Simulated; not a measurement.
**Elastic-constant calculation of MgPd**

MgPd (Pm-3m, 2 atoms in the cell), computed with DFT, PBEsol, PAW with the program's default frozen-core files, scalar-relativistic; elastic constants from stresses of strained cells, no spin polarisation.

The structure derives from an entry of the Crystallography Open Database. It belongs to a series of runs on one base structure; here: under 4 GPa. Figures and captions count atoms from 1; the log counts them from 0 in places.

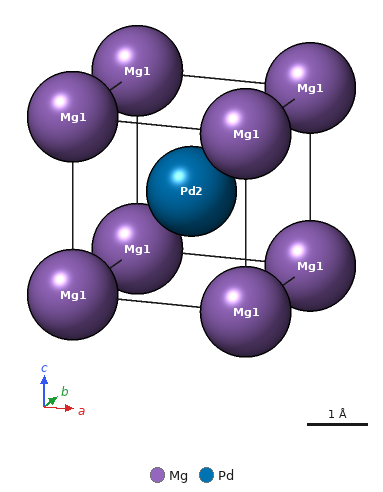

**Figure 1.** The structure as given in the input (spheres-only view of the cell of the calculation, seen slightly off an axis; atoms are numbered from 1 in the order of the input).

## Input
```yaml
crystal:
  lattice:
    - [3.10566623228, 0.0, 0.0]
    - [0.0, 3.10566623228, 0.0]
    - [0.0, 0.0, 3.10566623228]
  atoms:
    - { symbol: Mg, position: [0.0, 0.0, 0.0] }
    - { symbol: Pd, position: [0.5, 0.5, 0.5] }
kpoints:
  mp_grid: { grid: [16, 16, 16] }
scf:
  occupations: { method: fermi_dirac, width: 0.08 }
hamiltonian:
  xc: pbesol
  pseudopotentials: { kind: paw }
elastic:
  mode: relaxed_ion
  stencil: two_point
  amplitude: 0.005
```

Launch command:
```bash
dft run input.yaml --threads 1 --pin off --max-ram 3072MiB --backend cpu --events-out ev --progress --plain --runs-dir out
```

## Output
```
Engine: dft, aarch64-unknown-linux-gnu
Pseudopotentials: kind: paw
Pseudopotential: Mg, paw, valence charge 10, recommended cutoff 420 eV (normal), Mg.paw
Pseudopotential: Pd, paw, valence charge 18, recommended cutoff 420 eV (normal), Pd.paw
Functional definition: PBEsol
  exchange = pbesol_x
  correlation = pbesol_c
Crystal: 2 atoms, lattice volume = 29.955 Å³
Basis set: ecut = 420 eV, 587 PW (Γ), exchange–correlation on 48×48×48 points (8 copies of the dense FFT grid, shifted against one another)
Bands: 18, of which v1, the nominal top of the filled ones, is band 14 counted from 1 (13 counted from 0)
Symmetry: 48 space group operations
Space group: Pm-3m (ITA 221), of the structure as read, at distance tolerance 3.1e-5 Å
k-points: 165 of 4096
Non-local potential: Mg, projectors of the file, l = 0: 3, l = 1: 2, l = 2: 1
Non-local potential: Pd, projectors of the file, l = 0: 2, l = 1: 2, l = 2: 2, l = 3: 1
PAW form: soft (Blöchl's): semilocal exchange-correlation on the pseudo side does not see the compensation charge
PAW frozen core: Mg, regenerated for the run's functional, and the local potential with it (the file was generated under x = pbe(κ = 0.804, μ = 0.2195149727645171), c = pbe(β = 0.06672455060314922))
PAW frozen core: Pd, regenerated for the run's functional, and the local potential with it (the file was generated under x = pbe(κ = 0.804, μ = 0.2195149727645171), c = pbe(β = 0.06672455060314922))
PAW one-centre angular grid: Mg, 110 points (default); XC on 64 Gauss nodes
PAW one-centre angular grid: Pd, 590 points (default); XC on 64 Gauss nodes
Initial density: superposition of atomic densities (neutral atoms: chi_scale 0, normalization atom), corrected by the library's trained network
Initial wavefunctions: pseudopotential atomic-orbital guess
Functional: x = pbesol(κ = 0.804, μ = 0.12345679012345678), c = pbesol(β = 0.046)
SCF iter   1: F=—  HF=-8820.099285 eV  |F-HF|=—  |Δ(HF+E_count)|=         —  Δρ=9.01e-3  dr2=2.50e-2  ethr=1.77e-3  ⟨swp⟩=5.1  Hψ=14160  notcnv=0
preconditioner: auto → none  [metal: Δε(μ)=0.020 eV  Ē_g=9.606 eV  σ=0.080 eV  W_gap=0.06  n_scr=6 (ndim 8)  ℏωp=23.5 eV  f_vac=0.000  D(μ)=0.74/eV (n_scr^D=6)  sad-step TF]
SCF iter   2: F=—  HF=-8820.095194 eV  |F-HF|=—  |Δ(HF+E_count)|=   4.09e-3  Δρ=4.46e-3  dr2=6.91e-3  ethr=8.91e-5  ⟨swp⟩=1.1  Hψ=4340  notcnv=0
SCF iter   3: F=—  HF=-8820.093707 eV  |F-HF|=—  |Δ(HF+E_count)|=   1.49e-3  Δρ=4.15e-4  dr2=4.41e-5  ethr=2.47e-5  ⟨swp⟩=2.0  Hψ=3571  notcnv=0
SCF iter   4: F=—  HF=-8820.093698 eV  |F-HF|=—  |Δ(HF+E_count)|=   9.58e-6  Δρ=5.75e-5  dr2=4.49e-7  ethr=1.57e-7  ⟨swp⟩=2.3  Hψ=4299  notcnv=0
SCF iter   5: F=—  HF=-8820.093703 eV  |F-HF|=—  |Δ(HF+E_count)|=   5.59e-6  Δρ=1.63e-5  dr2=5.11e-8  ethr=1.60e-9  ⟨swp⟩=2.0  Hψ=5174  notcnv=0
SCF iter   6: F=—  HF=-8820.093703 eV  |F-HF|=—  |Δ(HF+E_count)|=   4.61e-9  Δρ=1.16e-6  dr2=1.56e-10  ethr=1.83e-10  ⟨swp⟩=2.4  Hψ=4525  notcnv=0
SCF iter   7: F=—  HF=-8820.093703 eV  |F-HF|=—  |Δ(HF+E_count)|=  8.00e-11  Δρ=9.25e-8  dr2=6.95e-13  ethr=5.58e-13 (applied; sched 1.00e-12)  ⟨swp⟩=2.4  Hψ=4849  notcnv=0
SCF iter   8: F=-8820.093703 eV  HF=-8820.093703 eV  |F-HF|=3.64e-12  |Δ(HF+E_count)|=    0.00e0  Δρ=5.63e-9  dr2=2.70e-15  ethr=1.00e-12  ⟨swp⟩=4.1  Hψ=9475  notcnv=0
SCF 1 converged in 8 iterations: F = -8820.093703 eV  dr2 = 2.70e-15
  greatest PAW one-centre occupation: 1.000 electrons in one spin orbital (limit 2), on the Mg atom at site 0 (counted from 0), in its partial waves of l = 0
Crystal: 2 atoms, lattice volume = 29.805 Å³
Symmetry: 16 space group operations
k-points: 405 of 4096
Initial density: handed on by an earlier stage of this run
Initial wavefunctions: those handed on with the density
iter 1 solved again at ethr=2.52e-6 eV; its pass at ethr=3.10e-3 eV (dr2=7.04e-4 eV) is discarded
SCF iter   1: F=—  HF=-8820.089829 eV  |F-HF|=—  |Δ(HF+E_count)|=         —  Δρ=1.32e-3  dr2=6.44e-4  ethr=2.52e-6  ⟨swp⟩=2.2  Hψ=39312  notcnv=0  defer=4
preconditioner: auto → none  [metal: Δε(μ)=0.018 eV  Ē_g=9.684 eV  σ=0.080 eV  W_gap=0.06  n_scr=6 (ndim 8)  ℏωp=23.6 eV  f_vac=0.000  D(μ)=0.73/eV (n_scr^D=6)]
SCF iter   2: F=—  HF=-8820.089700 eV  |F-HF|=—  |Δ(HF+E_count)|=   1.28e-4  Δρ=4.13e-4  dr2=4.46e-5  ethr=2.30e-6  ⟨swp⟩=2.1  Hψ=8470  notcnv=0  defer=4
SCF iter   3: F=—  HF=-8820.089687 eV  |F-HF|=—  |Δ(HF+E_count)|=   1.36e-5  Δρ=1.17e-4  dr2=4.69e-6  ethr=1.59e-7  ⟨swp⟩=2.1  Hψ=11281  notcnv=0  defer=4
SCF iter   4: F=—  HF=-8820.089685 eV  |F-HF|=—  |Δ(HF+E_count)|=   1.57e-6  Δρ=1.63e-5  dr2=2.57e-8  ethr=1.67e-8  ⟨swp⟩=2.0  Hψ=8729  notcnv=0  defer=4
SCF iter   5: F=—  HF=-8820.089685 eV  |F-HF|=—  |Δ(HF+E_count)|=   5.00e-7  Δρ=2.25e-6  dr2=5.55e-10  ethr=9.18e-11  ⟨swp⟩=2.1  Hψ=10810  notcnv=0  defer=4
SCF iter   6: F=—  HF=-8820.089685 eV  |F-HF|=—  |Δ(HF+E_count)|=  9.64e-11  Δρ=2.09e-7  dr2=4.54e-12  ethr=1.98e-12  ⟨swp⟩=2.3  Hψ=11797  notcnv=0  defer=4
SCF iter   7: F=-8820.089685 eV  HF=-8820.089685 eV  |F-HF|=1.82e-12  |Δ(HF+E_count)|=  5.46e-12  Δρ=2.74e-8  dr2=6.99e-14  ethr=1.00e-12  ⟨swp⟩=3.0  Hψ=30359  notcnv=0
SCF 2 converged in 7 iterations: F = -8820.089685 eV  dr2 = 6.99e-14
Crystal: 2 atoms, lattice volume = 30.104 Å³
Basis set: ecut = 420 eV, 603 PW (Γ), exchange–correlation on 48×48×48 points (8 copies of the dense FFT grid, shifted against one another)
iter 1 solved again at ethr=3.03e-10 eV; its pass at ethr=3.10e-3 eV (dr2=8.48e-8 eV) is discarded
SCF iter   1: F=—  HF=-8820.097183 eV  |F-HF|=—  |Δ(HF+E_count)|=         —  Δρ=9.99e-5  dr2=8.46e-8  ethr=3.03e-10  ⟨swp⟩=2.2  Hψ=39238  notcnv=0  defer=3
preconditioner: auto → none  [metal: Δε(μ)=0.016 eV  Ē_g=9.619 eV  σ=0.080 eV  W_gap=0.05  n_scr=6 (ndim 8)  ℏωp=23.4 eV  f_vac=0.000  D(μ)=0.74/eV (n_scr^D=6)]
SCF iter   2: F=—  HF=-8820.097182 eV  |F-HF|=—  |Δ(HF+E_count)|=   2.56e-7  Δρ=4.99e-5  dr2=2.00e-8  ethr=3.02e-10  ⟨swp⟩=1.0  Hψ=7300  notcnv=0  defer=3
SCF iter   3: F=—  HF=-8820.097182 eV  |F-HF|=—  |Δ(HF+E_count)|=   1.83e-8  Δρ=9.93e-7  dr2=7.22e-11  ethr=7.15e-11  ⟨swp⟩=1.1  Hψ=7316  notcnv=0  defer=3
SCF iter   4: F=—  HF=-8820.097182 eV  |F-HF|=—  |Δ(HF+E_count)|=  6.73e-11  Δρ=2.06e-7  dr2=4.92e-12  ethr=2.58e-13 (applied; sched 1.00e-12)  ⟨swp⟩=2.0  Hψ=11937  notcnv=0  defer=6
SCF iter   5: F=—  HF=-8820.097182 eV  |F-HF|=—  |Δ(HF+E_count)|=  1.82e-12  Δρ=3.12e-8  dr2=1.73e-13  ethr=1.76e-14 (applied; sched 1.00e-12)  ⟨swp⟩=2.3  Hψ=11256  notcnv=0  defer=7
SCF iter   6: F=-8820.097182 eV  HF=-8820.097182 eV  |F-HF|=1.82e-12  |Δ(HF+E_count)|=  1.82e-12  Δρ=9.66e-9  dr2=2.83e-14  ethr=1.00e-12  ⟨swp⟩=4.0  Hψ=22798  notcnv=0
SCF 3 converged in 6 iterations: F = -8820.097182 eV  dr2 = 2.83e-14
Crystal: 2 atoms, lattice volume = 29.954 Å³
Basis set: ecut = 420 eV, 591 PW (Γ), exchange–correlation on 48×48×48 points (8 copies of the dense FFT grid, shifted against one another)
Symmetry: 8 space group operations
k-points: 657 of 4096
iter 1 solved again at ethr=1.43e-7 eV; its pass at ethr=3.10e-3 eV (dr2=4.00e-5 eV) is discarded
SCF iter   1: F=—  HF=-8820.093519 eV  |F-HF|=—  |Δ(HF+E_count)|=         —  Δρ=2.03e-4  dr2=5.72e-6  ethr=1.43e-7  ⟨swp⟩=2.0  Hψ=63276  notcnv=0  defer=7
preconditioner: auto → none  [metal: Δε(μ)=0.014 eV  Ē_g=9.660 eV  σ=0.080 eV  W_gap=0.04  n_scr=6 (ndim 8)  ℏωp=23.5 eV  f_vac=0.000  D(μ)=0.73/eV (n_scr^D=6)]
SCF iter   2: F=—  HF=-8820.093518 eV  |F-HF|=—  |Δ(HF+E_count)|=   1.30e-6  Δρ=8.14e-5  dr2=8.23e-7  ethr=2.04e-8  ⟨swp⟩=2.3  Hψ=20566  notcnv=0  defer=7
SCF iter   3: F=—  HF=-8820.093518 eV  |F-HF|=—  |Δ(HF+E_count)|=   3.07e-7  Δρ=1.22e-5  dr2=1.08e-8  ethr=2.94e-9  ⟨swp⟩=2.2  Hψ=16704  notcnv=0  defer=7
SCF iter   4: F=—  HF=-8820.093518 eV  |F-HF|=—  |Δ(HF+E_count)|=   3.49e-9  Δρ=7.46e-7  dr2=1.44e-10  ethr=3.87e-11  ⟨swp⟩=1.5  Hψ=12928  notcnv=0  defer=7
SCF iter   5: F=—  HF=-8820.093518 eV  |F-HF|=—  |Δ(HF+E_count)|=  2.55e-11  Δρ=1.43e-7  dr2=1.87e-12  ethr=5.14e-13 (applied; sched 1.00e-12)  ⟨swp⟩=2.1  Hψ=16592  notcnv=0  defer=8
SCF iter   6: F=—  HF=-8820.093518 eV  |F-HF|=—  |Δ(HF+E_count)|=    0.00e0  Δρ=3.43e-8  dr2=1.15e-13  ethr=1.00e-12  ⟨swp⟩=4.5  Hψ=40578  notcnv=0
SCF iter   7: F=-8820.093518 eV  HF=-8820.093518 eV  |F-HF|=0.00e0  |Δ(HF+E_count)|=    0.00e0  Δρ=4.96e-9  dr2=2.83e-15  ethr=1.00e-12  ⟨swp⟩=4.0  Hψ=36239  notcnv=0
SCF 4 converged in 7 iterations: F = -8820.093518 eV  dr2 = 2.83e-15
iter 1 solved again at ethr=3.25e-11 eV; its pass at ethr=3.10e-3 eV (dr2=9.10e-9 eV) is discarded
SCF iter   1: F=—  HF=-8820.093518 eV  |F-HF|=—  |Δ(HF+E_count)|=         —  Δρ=2.44e-5  dr2=7.98e-9  ethr=3.25e-11  ⟨swp⟩=2.6  Hψ=64817  notcnv=0  defer=7
preconditioner: auto → none  [metal: Δε(μ)=0.015 eV  Ē_g=9.660 eV  σ=0.080 eV  W_gap=0.05  n_scr=6 (ndim 8)  ℏωp=23.5 eV  f_vac=0.000  D(μ)=0.73/eV (n_scr^D=6)]
SCF iter   2: F=—  HF=-8820.093518 eV  |F-HF|=—  |Δ(HF+E_count)|=   5.03e-7  Δρ=1.21e-5  dr2=1.35e-9  ethr=2.85e-11  ⟨swp⟩=2.0  Hψ=19972  notcnv=0  defer=7
SCF iter   3: F=—  HF=-8820.093518 eV  |F-HF|=—  |Δ(HF+E_count)|=   6.95e-9  Δρ=1.75e-6  dr2=3.26e-11  ethr=4.82e-12  ⟨swp⟩=1.0  Hψ=11820  notcnv=0  defer=7
SCF iter   4: F=—  HF=-8820.093518 eV  |F-HF|=—  |Δ(HF+E_count)|=  1.42e-10  Δρ=1.45e-7  dr2=5.83e-13  ethr=1.16e-13 (applied; sched 1.00e-12)  ⟨swp⟩=2.4  Hψ=19535  notcnv=0  defer=8
SCF iter   5: F=-8820.093518 eV  HF=-8820.093518 eV  |F-HF|=0.00e0  |Δ(HF+E_count)|=  1.82e-12  Δρ=1.58e-8  dr2=1.32e-14  ethr=1.00e-12  ⟨swp⟩=4.0  Hψ=36981  notcnv=0
SCF 5 converged in 5 iterations: F = -8820.093518 eV  dr2 = 1.32e-14
SCF converged after 8 iterations
Free energy (F): -8820.093703 eV
Harris-Foulkes:  -8820.093703 eV  (|F-HF|=3.64e-12)
Internal energy: -8820.078075 eV  (E = F + TS)
E sigma→0 (E₀):  -8820.085889 eV
Entropy (-TS):   -0.015629 eV (-7.814 meV/atom)
Fermi energy:    14.529497 eV
--- Per-component energies (eV) ---
  E_band       = -502.523823
  E_kinetic    = 593.581299
  E_local      = -3408.924374  (includes V_loc(G=0)·N_el)
  E_nonlocal   = 314.785333
  E_hartree    = 1302.420944
  E_xc         = -198.227776
  E_vxc        = -250.837706  (∫ρ·V_xc dr)
  E_paw        = -3965.862069  (= ΣΔE_a)
  E_vpaw       = -355.970451  (= ΣTr[D̂ρ^β])
  E_aug_tail   = 0.000189  (compensation charges beyond the density's cutoff)
  E_ewald      = -3458.213006
  E_core_change = 0.361386  (= ΣΔE_core)
  E_smearing   = -0.015629  (= −TS)
  E_closure    = 0.000000  (closes the sum)
  Σ components = -8820.093703   (vs F -8820.093703, Δ=0.00e0)
--- Forces (eV/Å), atoms counted from 1 ---
  atom   1  Mg    -0.00000000     0.00000000     0.00000000
  atom   2  Pd     0.00000000    -0.00000000    -0.00000000
  max |Σ_I F_I| component: 7.10e-30 eV/Å
--- Stress (GPa, compression-positive) ---
        4.005657       0.000000       0.000000
        0.000000       4.005657       0.000000
       -0.000000       0.000000       4.005657
  P = ⅓ Tr σ = 4.0057 GPa (40.057 kbar)
--- Band table (eV; the first three rows and the last of 165) ---
  k-point 0: bands = ["-70.0205", "-60.0468", "-35.7600", "-35.7600", "-35.7600", "-26.9838", "-26.9838", "-26.9838", "6.5316", "10.1555", "10.1555", "12.3314", "12.3314", "12.3314", "21.7359", "21.7359", "21.7359", "24.5735"]
  k-point 1: bands = ["-70.0204", "-60.0468", "-35.7622", "-35.7598", "-35.7598", "-26.9848", "-26.9838", "-26.9838", "6.5996", "10.1696", "10.1858", "12.2951", "12.2951", "12.3354", "21.1199", "21.8296", "21.8296", "24.5147"]
  k-point 2: bands = ["-70.0200", "-60.0466", "-35.7686", "-35.7592", "-35.7592", "-26.9879", "-26.9837", "-26.9837", "6.8008", "10.2101", "10.2729", "12.1944", "12.1944", "12.3471", "19.9124", "22.1017", "22.1017", "24.3471"]
  k-point 164: bands = ["-70.0104", "-60.0422", "-35.8074", "-35.8074", "-35.8074", "-27.0064", "-27.0064", "-27.0064", "10.0021", "10.0021", "10.0021", "13.1402", "13.1402", "17.9171", "17.9171", "17.9171", "21.1509", "21.9396"]
--- Elastic constants: 2 strain directions × 2 members + reference (group order 48) ---
  dense FFT box of the reference and of every strained cell: 24×24×24
  strains applied: 11, 23; error gains: componentwise 1.00 (the most a stress slope's error grows in a printed constant), spectral 1.73 (1 for all six strains in a standard setting)
  C = ∂σ_k/∂η_j (tension-positive GPa; Voigt order 11 22 33 23 13 12):
       114.699    126.161    126.161     -0.000     -0.000     -0.000
       126.161    114.699    126.161     -0.000     -0.000     -0.000
       126.161    126.161    114.699     -0.000     -0.000     -0.000
        -0.000     -0.000     -0.000     76.074      0.000      0.000
         0.000      0.000     -0.000     -0.000     76.074     -0.000
         0.000     -0.000      0.000      0.000      0.000     76.074
  reference stress σ⁰ (GPa):     -4.006     -4.006     -4.006     -0.000      0.000     -0.000
  C* (energy form; C + prestress term) asymmetry max|C*_kj − C*_jk| = 8.527e-14 GPa — a small one proves nothing (zero by symmetry where the batch's group is 432, −43m or m−3m); a large one is finite-difference/SCF noise where every solve meets its electron count
  moduli (Voigt/Reuss/Hill, GPa): K = 122.34/122.34/122.34   G = 43.35/-16.15/13.60   E = 39.34   ν = 0.446
  mechanically stable: NO (min eigenvalue of sym C = -11.46 GPa)
  strain η (Voigt 11):  stress-route row diagonal C_11 = 114.70 GPa, energy-path curvature d²(F+E_count+ΔE)/dδ²/Ω₀ = 114.54 GPa
         δ    σ_11 (GPa)             F (eV)   n_scf  n_hpsi   n_pw
    -5.000e-3      -4.5938       -8820.0896848       7  126964    608   relax 0 steps, max|allowed force component| 9.86e-32 eV/Å
     5.000e-3      -3.4468       -8820.0971823       6  106017    624   relax 0 steps, max|allowed force component| 0.00e0 eV/Å
  strain η (Voigt 23):  stress-route row diagonal C_44 = 76.07 GPa, energy-path curvature d²(F+E_count+ΔE)/dδ²/Ω₀ = 78.10 GPa
         δ    σ_23 (GPa)             F (eV)   n_scf  n_hpsi   n_pw
    -5.000e-3      -0.3804       -8820.0935184       7  216883    624   relax 0 steps, max|allowed force component| 1.28e-29 eV/Å
     5.000e-3       0.3804       -8820.0935184       5  163195    624   relax 0 steps, max|allowed force component| 6.31e-30 eV/Å
```

## File elastic.tsv
```
# convention: tension-positive GPa; Voigt order 11 22 33 23 13 12; engineering shear strains; stresses and constants hold the Pulay correction, whose part of sigma0, of c and of each member's stress the lines and columns named pulay_correction_..._gpa give (of
# sigma0_gpa = -4.0056566197e0 -4.0056566197e0 -4.0056566197e0 -0.0000000000e0 1.3896667098e-16 -9.2644447322e-17
# pulay_correction_sigma0_gpa = -2.4527945743e-2 -2.4527945743e-2 -2.4527945743e-2 -0.0000000000e0 -0.0000000000e0 -0.0000000000e0
# c_energy_asymmetry_gpa = 8.5265128291e-14
# group_order = 48
# error_gain_componentwise = 1.0000000000e0	error_gain_spectral = 1.7320508076e0
# k_voigt_gpa = 1.2234038678e2	k_reuss_gpa = 1.2234038678e2	k_hill_gpa = 1.2234038678e2
# g_voigt_gpa = 4.3351740164e1	g_reuss_gpa = -1.6152516986e1	g_hill_gpa = 1.3599611589e1
# youngs_gpa = 3.9341089034e1	poisson = 4.4640487622e-1
# min_eigenvalue_gpa = -1.1461816503e1	stable = false
# k	c_k1_gpa	c_k2_gpa	c_k3_gpa	c_k4_gpa	c_k5_gpa	c_k6_gpa	c_energy_k1_gpa	c_energy_k2_gpa	c_energy_k3_gpa	c_energy_k4_gpa	c_energy_k5_gpa	c_energy_k6_gpa	pulay_correction_c_k1_gpa	pulay_correction_c_k2_gpa	pulay_correction_c_k3_gpa	pulay_correction_c_k4_gpa	pu
```

## Results in brief

```tsv
quantity	value
outcome	converged
space group (tolerance 0.01 Å)	Pm-3m (221)
electrons treated	28
free energy	−8820.0937 eV
Fermi energy	14.529 eV
pressure	4.01 GPa
largest force (length of the vector)	under 0.001 eV/Å
hardware	1 thread of Arm Neoverse V1, 24 GiB of memory available, shared host
wall time	59 s
peak memory	0.56 GiB
```
